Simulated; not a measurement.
# C₆H₁₂HfO₃Si: a spread of methods and bases

Aim: run C₆H₁₂HfO₃Si under a spread of inputs, and see what each costs and gives.

The runs use an electronic-structure code, Gaussian basis; the settings change from run to run.

## Step 1: The molecule

An earlier PBE0-D4 in a triple-zeta def2 set relaxation fixed the geometry. Hf takes a core potential in def2 sets; no spin-orbit term is included.

SMILES `C[O][Hf]1234([OH])([OH])[C@@H]5[C@H]1[C@H]2[C@@]3([SiH3])[C@@H]54`, 23 atoms, charge 0, spin multiplicity 1.

Atoms are counted from 1 here; the program's logs count them from 0.

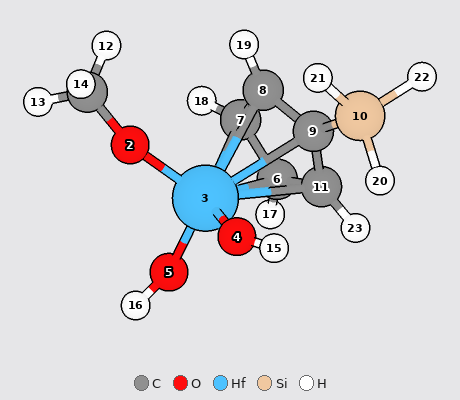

The structure; carbon grey, oxygen red, hafnium blue, silicon light orange, hydrogen white; atoms are numbered from 1 in the order of the file.

## Step 2: PBE0/def2-SVPD

Options: multiplicity 3, density fitting with def2-universal-jkfit, D3(BJ) with three-body dispersion, high accuracy.

in.yaml

```yaml
crystal:
  periodic: [false, false, false]
  atoms:
    - {symbol: C, position_ang: [0.492693, 2.265249, -2.338035]}
    - {symbol: O, position_ang: [-0.229963, 1.763958, -1.270750]}
    - {symbol: Hf, position_ang: [-0.937882, 0.614264, 0.099851]}
    - {symbol: O, position_ang: [-0.466415, 1.537111, 1.746402]}
    - {symbol: O, position_ang: [-2.892406, 0.711103, -0.058861]}
    - {symbol: C, position_ang: [-1.348630, -1.896164, -0.111556]}
    - {symbol: C, position_ang: [-0.507284, -1.539200, -1.187588]}
    - {symbol: C, position_ang: [0.737176, -1.146571, -0.652841]}
    - {symbol: C, position_ang: [0.677872, -1.237619, 0.760978]}
    - {symbol: Si, position_ang: [2.036228, -0.844721, 1.959066]}
    - {symbol: C, position_ang: [-0.630019, -1.704713, 1.081234]}
    - {symbol: H, position_ang: [1.104318, 1.483931, -2.808341]}
    - {symbol: H, position_ang: [-0.178269, 2.673830, -3.102551]}
    - {symbol: H, position_ang: [1.162627, 3.068252, -2.009564]}
    - {symbol: H, position_ang: [-0.143306, 1.467224, 2.639758]}
    - {symbol: H, position_ang: [-3.534631, 1.416769, -0.070363]}
    - {symbol: H, position_ang: [-2.381375, -2.201709, -0.189242]}
    - {symbol: H, position_ang: [-0.774248, -1.553133, -2.234877]}
    - {symbol: H, position_ang: [1.586484, -0.799834, -1.225244]}
    - {symbol: H, position_ang: [1.453153, -0.384156, 3.248638]}
    - {symbol: H, position_ang: [2.913389, 0.218986, 1.404779]}
    - {symbol: H, position_ang: [2.871753, -2.043377, 2.239337]}
    - {symbol: H, position_ang: [-1.011254, -1.869533, 2.079770]}
basis:
  gaussian: {orbitals: def2-SVPD, fitting: {mean_field: def2-universal-jkfit}}
magnetization: {spin_polarized: true, initial_magnetization: 2}
hamiltonian: {xc: {name: PBE0}, dispersion: d3bjatm}
accuracy: high
```

Started as:

```
$ dft run in.yaml --threads 4 --pin off --events-out ev --progress --plain --max-ram 63488MiB --backend cuda --devices 0, --max-vram 37GiB
```

The log of the run:

```text
Functional definition: PBE0
  name "PBE0"
  cite "Adamo & Barone, J. Chem. Phys. 110, 6158 (1999) doi:10.1063/1.478522"
  cite "Perdew, Burke & Ernzerhof, Phys. Rev. Lett. 77, 3865 (1996) doi:10.1103/PhysRevLett.77.3865"
  parent pbe
  parameter a = 0.25
  parameter kappa = 0.804
  parameter beta = 0.06672455060314922
  exchange = (1 - a)*pbe_x(kappa = kappa, mu = beta*pi^2/3) + a*exact_x
  correlation = pbe_c(beta = beta)
1252 factors; integrals over basis functions are off by at most 3.2e-1 eV
mean field evaluation 1: about -21690.5527 eV, gradient 7.6e1 eV
mean field evaluation 2: about -21625.8647 eV, gradient 1.4e2 eV
mean field evaluation 4: about -21714.0998 eV, gradient 1.4e1 eV
mean field evaluation 8: about -21715.0108 eV, gradient 2.6e-1 eV
mean field evaluation 16: about -21715.0365 eV, gradient 9.0e-1 eV
mean field evaluation 32: about -21715.0058 eV, gradient 2.2e0 eV
mean field -21715.04236565 eV, -798.0130879532 hartree, gradient 1.7e-8 eV, S^2 2.022342; 6 other end points of the search recorded, 0 dependent functions left out
reference -21715.04237186 eV, -798.0130881814 hartree; 50, 48 occupied and 294, 296 virtual orbitals, 1252 factors
Total energy: -21715.66540376 eV, -798.0359841815 hartree
```

Run time: 7.5 s. Hardware: 1 × H100 (card shared with other runs) with 4 threads, shared host.

⟨S²⟩ 2.022.

## Step 3: SPW92/def2-mTZVP

Set apart from the defaults: atoms shaken by 0.03 Å.

in.yaml

```yaml
crystal:
  periodic: [false, false, false]
  atoms:
    - {symbol: C, position_ang: [0.522840, 2.293715, -2.371629]}
    - {symbol: O, position_ang: [-0.210521, 1.785907, -1.258001]}
    - {symbol: Hf, position_ang: [-0.984231, 0.618828, 0.112049]}
    - {symbol: O, position_ang: [-0.493723, 1.550193, 1.739673]}
    - {symbol: O, position_ang: [-2.867296, 0.739422, -0.043792]}
    - {symbol: C, position_ang: [-1.343803, -1.935770, -0.138376]}
    - {symbol: C, position_ang: [-0.549658, -1.556303, -1.162182]}
    - {symbol: C, position_ang: [0.721973, -1.134374, -0.637061]}
    - {symbol: C, position_ang: [0.676206, -1.220019, 0.741287]}
    - {symbol: Si, position_ang: [2.101148, -0.806717, 1.935144]}
    - {symbol: C, position_ang: [-0.618280, -1.707985, 1.067102]}
    - {symbol: H, position_ang: [1.094629, 1.518475, -2.799713]}
    - {symbol: H, position_ang: [-0.196464, 2.643740, -3.092550]}
    - {symbol: H, position_ang: [1.112242, 3.074720, -2.001709]}
    - {symbol: H, position_ang: [-0.193870, 1.496671, 2.640014]}
    - {symbol: H, position_ang: [-3.533254, 1.436386, -0.079789]}
    - {symbol: H, position_ang: [-2.391539, -2.274307, -0.182346]}
    - {symbol: H, position_ang: [-0.705173, -1.537750, -2.203454]}
    - {symbol: H, position_ang: [1.562811, -0.812740, -1.251294]}
    - {symbol: H, position_ang: [1.472119, -0.404664, 3.252224]}
    - {symbol: H, position_ang: [2.906531, 0.154484, 1.413617]}
    - {symbol: H, position_ang: [2.854584, -2.073491, 2.266404]}
    - {symbol: H, position_ang: [-0.982097, -1.847241, 2.119544]}
basis:
  gaussian: {orbitals: def2-mTZVP}
hamiltonian: {xc: {name: SPW92}}
output: {forces: true}
```

Started as:

```
$ dft run in.yaml --threads 4 --pin off --events-out ev --progress --plain --max-ram 63488MiB --backend cpu
```

The log of the run (excerpt; [...] marks lines left out):

```text
Functional definition: SPW92
  name "SPW92"
  cite "Dirac, Proc. Camb. Phil. Soc. 26, 376 (1930) doi:10.1017/S0305004100016108"
  cite "Slater, Phys. Rev. 81, 385 (1951) doi:10.1103/PhysRev.81.385"
  cite "Perdew & Wang, Phys. Rev. B 45, 13244 (1992) doi:10.1103/PhysRevB.45.13244"
[...]
2630 factors; their error is unknown
[...]
mean field -21614.01075240 eV, -794.3002446479 hartree, gradient 3.4e-5 eV, S^2 0.000000; 0 other end points of the search recorded, 0 dependent functions left out
[...]
reference -21614.01081624 eV, -794.3002469940 hartree; 49, 49 occupied and 231, 231 virtual orbitals, 2630 factors
Total energy: -21614.01081624 eV, -794.3002469940 hartree
Atom 0 at     0.522840     2.293715    -2.371629 Å, force    -2.546284    -1.116413     1.885375 eV/Å
Atom 1 at    -0.210521     1.785907    -1.258001 Å, force    -0.027378    -0.210909    -0.100922 eV/Å
[...]
Atom 13 at     1.112242     3.074720    -2.001709 Å, force     1.346606     1.588539     0.338164 eV/Å
Atom 14 at    -0.193870     1.496671     2.640014 Å, force     0.348345    -0.164604     1.010639 eV/Å
Atom 15 at    -3.533254     1.436386    -0.079789 Å, force    -0.269449     0.207863    -0.012637 eV/Å
Atom 16 at    -2.391539    -2.274307    -0.182346 Å, force     0.331206     0.120837    -0.040793 eV/Å
Atom 17 at    -0.705173    -1.537750    -2.203454 Å, force    -0.639226    -0.164949    -1.409456 eV/Å
Atom 18 at     1.562811    -0.812740    -1.251294 Å, force     0.060605     0.113950    -0.032307 eV/Å
Atom 19 at     1.472119    -0.404664     3.252224 Å, force     0.138859     0.151234    -0.181578 eV/Å
Atom 20 at     2.906531     0.154484     1.413617 Å, force     1.915464     2.230785    -1.172579 eV/Å
Atom 21 at     2.854584    -2.073491     2.266404 Å, force     0.061591     0.207857    -0.150515 eV/Å
Atom 22 at    -0.982097    -1.847241     2.119544 Å, force     0.168821    -0.014087    -0.904790 eV/Å
Dipole moment:     0.000398     0.112772    -0.153595 e Å
```

Run time: 7.5 s. Hardware: 4 threads, shared host.

Largest force 4.183 eV/Å, dipole 0.92 D.

## Step 4: B3LYP/x2c-TZVPPall

Set apart from the defaults: a grid of angular degree 47, high accuracy.

in.yaml

```yaml
crystal:
  periodic: [false, false, false]
  atoms:
    - {symbol: C, position_ang: [0.492693, 2.265249, -2.338035]}
    - {symbol: O, position_ang: [-0.229963, 1.763958, -1.270750]}
    - {symbol: Hf, position_ang: [-0.937882, 0.614264, 0.099851]}
    - {symbol: O, position_ang: [-0.466415, 1.537111, 1.746402]}
    - {symbol: O, position_ang: [-2.892406, 0.711103, -0.058861]}
    - {symbol: C, position_ang: [-1.348630, -1.896164, -0.111556]}
    - {symbol: C, position_ang: [-0.507284, -1.539200, -1.187588]}
    - {symbol: C, position_ang: [0.737176, -1.146571, -0.652841]}
    - {symbol: C, position_ang: [0.677872, -1.237619, 0.760978]}
    - {symbol: Si, position_ang: [2.036228, -0.844721, 1.959066]}
    - {symbol: C, position_ang: [-0.630019, -1.704713, 1.081234]}
    - {symbol: H, position_ang: [1.104318, 1.483931, -2.808341]}
    - {symbol: H, position_ang: [-0.178269, 2.673830, -3.102551]}
    - {symbol: H, position_ang: [1.162627, 3.068252, -2.009564]}
    - {symbol: H, position_ang: [-0.143306, 1.467224, 2.639758]}
    - {symbol: H, position_ang: [-3.534631, 1.416769, -0.070363]}
    - {symbol: H, position_ang: [-2.381375, -2.201709, -0.189242]}
    - {symbol: H, position_ang: [-0.774248, -1.553133, -2.234877]}
    - {symbol: H, position_ang: [1.586484, -0.799834, -1.225244]}
    - {symbol: H, position_ang: [1.453153, -0.384156, 3.248638]}
    - {symbol: H, position_ang: [2.913389, 0.218986, 1.404779]}
    - {symbol: H, position_ang: [2.871753, -2.043377, 2.239337]}
    - {symbol: H, position_ang: [-1.011254, -1.869533, 2.079770]}
basis:
  gaussian: {orbitals: x2c-TZVPPall, final_grid: {core_spheres: 20, valence_spheres: 16, degree: 47}}
hamiltonian: {xc: {name: B3LYP}}
accuracy: high
output: {forces: true}
```

Started as:

```
$ dft run in.yaml --threads 4 --pin off --events-out ev --progress --plain --max-ram 63488MiB --backend cuda --devices 0, --max-vram 37GiB
```

The log of the run (excerpt; [...] marks lines left out):

```text
Functional definition: B3LYP
  name "B3LYP"
  cite "Stephens, Devlin, Chabalowski & Frisch, J. Phys. Chem. 98, 11623 (1994) doi:10.1021/j100096a001"
  cite "Becke, Phys. Rev. A 38, 3098 (1988) doi:10.1103/PhysRevA.38.3098"
  cite "Lee, Yang & Parr, Phys. Rev. B 37, 785 (1988) doi:10.1103/PhysRevB.37.785"
  cite "Vosko, Wilk & Nusair, Can. J. Phys. 58, 1200 (1980) doi:10.1139/p80-159"
[...]
10359 factors; integrals over basis functions are off by at most 2.0e-7 eV
[...]
mean field -430837.13527254 eV, -15832.9726893670 hartree, gradient 4.0e-8 eV, S^2 0.000000; 0 other end points of the search recorded, 0 dependent functions left out
[...]
reference -430837.13534009 eV, -15832.9726918492 hartree; 79, 79 occupied and 507, 507 virtual orbitals, 10359 factors
Total energy: -430837.13534009 eV, -15832.9726918492 hartree
Relativity: scalar
[...]
Atom 13 at     1.162627     3.068252    -2.009564 Å, force    -0.031063    -0.036305    -0.025269 eV/Å
Atom 14 at    -0.143306     1.467224     2.639758 Å, force     0.011944    -0.012795     0.057990 eV/Å
Atom 15 at    -3.534631     1.416769    -0.070363 Å, force    -0.043141     0.057905    -0.001093 eV/Å
Atom 16 at    -2.381375    -2.201709    -0.189242 Å, force     0.087215     0.009948     0.004014 eV/Å
Atom 17 at    -0.774248    -1.553133    -2.234877 Å, force     0.020903    -0.013063     0.078960 eV/Å
Atom 18 at     1.586484    -0.799834    -1.225244 Å, force    -0.068083    -0.042082     0.041507 eV/Å
Atom 19 at     1.453153    -0.384156     3.248638 Å, force     0.055216    -0.035329    -0.083027 eV/Å
Atom 20 at     2.913389     0.218986     1.404779 Å, force    -0.050008    -0.080749     0.048287 eV/Å
Atom 21 at     2.871753    -2.043377     2.239337 Å, force    -0.048549     0.083493    -0.008588 eV/Å
Atom 22 at    -1.011254    -1.869533     2.079770 Å, force     0.026382    -0.001642    -0.081423 eV/Å
Dipole moment:     0.049434    -0.042447    -0.128048 e Å
```

It took 24 s on 1 × H100 (card shared with other runs) with 4 threads, shared host; peak host memory 2.9 GiB.

Largest force 0.408 eV/Å, dipole 0.69 D.

## Step 5: B97M-V/def2-SVPD

This run has charge +1, multiplicity 2, density fitting with def2-universal-jkfit, finite nuclei, the search for lower states set to full.

in.yaml: that of step 4 with these lines changed.

```diff
@@ -27,5 +27,7 @@
 basis:
-  gaussian: {orbitals: x2c-TZVPPall, final_grid: {core_spheres: 20, valence_spheres: 16, degree: 47}}
-hamiltonian: {xc: {name: B3LYP}}
-accuracy: high
+  gaussian: {orbitals: def2-SVPD, fitting: {mean_field: def2-universal-jkfit}, nuclear_model: gaussian}
+total_charge: 1
+magnetization: {spin_polarized: true, initial_magnetization: 1}
+hamiltonian: {xc: {name: B97M-V}}
+scf: {lower_state_search: full}
 output: {forces: true}
```

Launched as before.

The log of the run (excerpt; [...] marks lines left out):

```text
Functional definition: B97M-V
  name "B97M-V"
  cite "Mardirossian & Head-Gordon, J. Chem. Phys. 142, 074111 (2015) doi:10.1063/1.4907719"
  cite "Becke, J. Chem. Phys. 107, 8554 (1997) doi:10.1063/1.475007"
  cite "Vydrov & Van Voorhis, J. Chem. Phys. 133, 244103 (2010) doi:10.1063/1.3521275"
  # Of w^i u^j: cxij and so on, Table III.
[...]
  gx(w, u) = cx00 + cx01*u + cx02*u^2 + (cx10 + cx11*u)*w
  gss(w, u) = css00 + css02*u^2 + css10*w + (css32*w^3 + css42*w^4)*u^2
  gos(w, u) = cos00 + cos01*u + cos03*u^3 + cos10*w + cos32*w^3*u^2
[...]
      + integral(e_c_pw_mod_opposite_spin*gos(b97_w_opposite, b97_u_opposite)) + vv10(b, c)
1252 factors; integrals over basis functions are off by at most 3.2e-1 eV
[...]
mean field -21725.31377865 eV, -798.3905554190 hartree, gradient 1.1e-5 eV, S^2 0.759065; 15 other end points of the search recorded, 0 dependent functions left out
[...]
Atom 13 at     1.162627     3.068252    -2.009564 Å, force     0.085285    -0.046422     0.064718 eV/Å
Atom 14 at    -0.143306     1.467224     2.639758 Å, force    -0.004687     0.152542     0.190835 eV/Å
Atom 15 at    -3.534631     1.416769    -0.070363 Å, force    -0.407947     0.001113     0.004596 eV/Å
Atom 16 at    -2.381375    -2.201709    -0.189242 Å, force    -0.140397    -0.173184    -0.033475 eV/Å
Atom 17 at    -0.774248    -1.553133    -2.234877 Å, force    -0.026749    -0.030803    -0.117974 eV/Å
Atom 18 at     1.586484    -0.799834    -1.225244 Å, force     0.147078    -0.039612    -0.095324 eV/Å
Atom 19 at     1.453153    -0.384156     3.248638 Å, force    -0.143963    -0.044083    -0.067142 eV/Å
Atom 20 at     2.913389     0.218986     1.404779 Å, force    -0.085323     0.010007    -0.162186 eV/Å
Atom 21 at     2.871753    -2.043377     2.239337 Å, force    -0.056415    -0.134289    -0.128464 eV/Å
Atom 22 at    -1.011254    -1.869533     2.079770 Å, force    -0.023536    -0.034455     0.119450 eV/Å
Dipole moment:     0.244046    -0.534461    -0.281393 e Å
```

It took 93 s on 1 × H100 (card shared with other runs) with 4 threads, shared host.

Largest force 2.056 eV/Å, ⟨S²⟩ 0.759.

(Part 1 of 2 ends here.)

Hardware used for the timed runs behind this: 4 threads (processor not recorded), plus one NVIDIA H100 GPU for 3 of the runs. Some GPUs were shared with other jobs. The program was a development build.
